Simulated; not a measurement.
**Geometry relaxation, with input and output: H2**

The run: geometry relaxation of H2. Method and program: RKS PBE0-D4/def2-TZVP.

Figures and captions count atoms from 1; the log counts them from 0 in places.

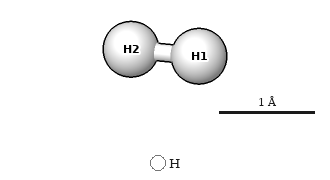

The input geometry (ball-and-stick view, seen at a tilt; atoms are numbered from 1 in the order of the input). Bond lengths as drawn: H–H 0.75 Å.

## Key numbers

```csv
quantity,value
outcome,converged
total energy,−31.7903 eV
mean-field energy,−31.7887 eV
dispersion energy,−0.0016 eV
SCF solution under orbital rotations,stable
largest force (length of the vector) at the end,0.002 eV/Å
dipole moment,0.00 D
hardware,"4 threads of Arm Neoverse V1, 23 GiB of memory available, shared host"
peak memory,0.48 GiB
```

## The input
```yaml
crystal:
  periodic: [false, false, false]
  atoms:
    - {symbol: H, position_ang: [1.507474, 0.261199, -1.718414]}
    - {symbol: H, position_ang: [1.943222, 0.124496, -2.311249]}
basis:
  gaussian: {orbitals: def2-TZVP}
hamiltonian: {xc: pbe0, dispersion: d4}
relax: {f_tol: 0.005, max_steps: 200}
```

Command:
```bash
dft run in.yaml --threads 4 --pin off --events-out ev --progress --plain --max-ram 9574MiB
```

## Output
```
Functional definition: PBE0
  name "PBE0"
  cite "Adamo & Barone, J. Chem. Phys. 110, 6158 (1999) doi:10.1063/1.478522"
  cite "Perdew, Burke & Ernzerhof, Phys. Rev. Lett. 77, 3865 (1996) doi:10.1103/PhysRevLett.77.3865"
  parent pbe
  parameter a = 0.25
  parameter kappa = 0.804
  parameter beta = 0.06672455060314922
  exchange = (1 - a)*pbe_x(kappa = kappa, mu = beta*pi^2/3) + a*exact_x
  correlation = pbe_c(beta = beta)
88 factors; their error is unknown
mean field evaluation 1: about -31.7048 eV, gradient 5.0e0 eV
mean field evaluation 2: about -31.7887 eV, gradient 7.3e-1 eV
mean field evaluation 4: about -31.7886 eV, gradient 6.0e-2 eV
mean field evaluation 8: about -31.7886 eV, gradient 1.7e-5 eV
mean field -31.78856291 eV, -1.1682081399 hartree, gradient 1.7e-5 eV, S^2 0.000000; 0 other end points of the search recorded, 0 dependent functions left out
the calculation of the forces begins
reference -31.78857879 eV, -1.1682087234 hartree; 1, 1 occupied and 11, 11 virtual orbitals, 88 factors
relax step   1: F+E_penalty+E_count = -31.79017022 eV  Δ(F+E_penalty+E_count) = +0.000e0 eV  max|allowed force component| = 6.325e-2 eV/Å  Δτ_max = 0.0000 Å  (15 SCF iters, accepted)
these checks for a lower state are left out or cut short: starts, cluster_reference, orbital_swaps, neighbouring_geometries, increment
88 factors; their error is unknown
mean field evaluation 16: about -31.7887 eV, gradient 8.9e-6 eV
mean field -31.78865270 eV, -1.1682114396 hartree, gradient 8.9e-6 eV, S^2 0.000000; 0 other end points of the search recorded, 0 dependent functions left out
the calculation of the forces begins
reference -31.78866856 eV, -1.1682120226 hartree; 1, 1 occupied and 11, 11 virtual orbitals, 88 factors
relax step   2: F+E_penalty+E_count = -31.79025926 eV  Δ(F+E_penalty+E_count) = -8.904e-5 eV  max|allowed force component| = 1.390e-3 eV/Å  Δτ_max = 0.0011 Å  (14 SCF iters, accepted)
88 factors; their error is unknown
mean field -31.78865270 eV, -1.1682114396 hartree, gradient 9.0e-6 eV, S^2 0.000000; 1 other end points of the search recorded, 0 dependent functions left out
the calculation of the forces begins
reference -31.78866856 eV, -1.1682120226 hartree; 1, 1 occupied and 11, 11 virtual orbitals, 88 factors
Total energy: -31.79027512 eV, -1.1682710624 hartree
Atom 0 at     1.508108     0.261000    -1.719277 Å, force     0.001022    -0.000321    -0.001390 eV/Å
Atom 1 at     1.942588     0.124695    -2.310386 Å, force    -0.001022     0.000321     0.001390 eV/Å
Dipole moment:     0.000000    -0.000000    -0.000000 e Å
```

## Trajectory as extended XYZ (Å, eV, eV/Å), 2 frames, from step=1 to step=2
```
2
Properties=species:S:1:pos:R:3:forces:R:3 step=1 energy=-31.79017
H     1.5075    0.2612   -1.7184    0.0465  -0.0146  -0.0632
H     1.9432    0.1245   -2.3112   -0.0465   0.0146   0.0632
2
Properties=species:S:1:pos:R:3:forces:R:3 step=2 energy=-31.79026
H     1.5081    0.2610   -1.7193    0.0010  -0.0003  -0.0014
H     1.9426    0.1247   -2.3104   -0.0010   0.0003   0.0014
```

The PBE0-D4/def2-TZVP relaxation behind this (2 atoms in its input) needed 0.15 s of wall time on 4 threads of Arm Neoverse V1. The machine was shared with other jobs. The program was a development build.
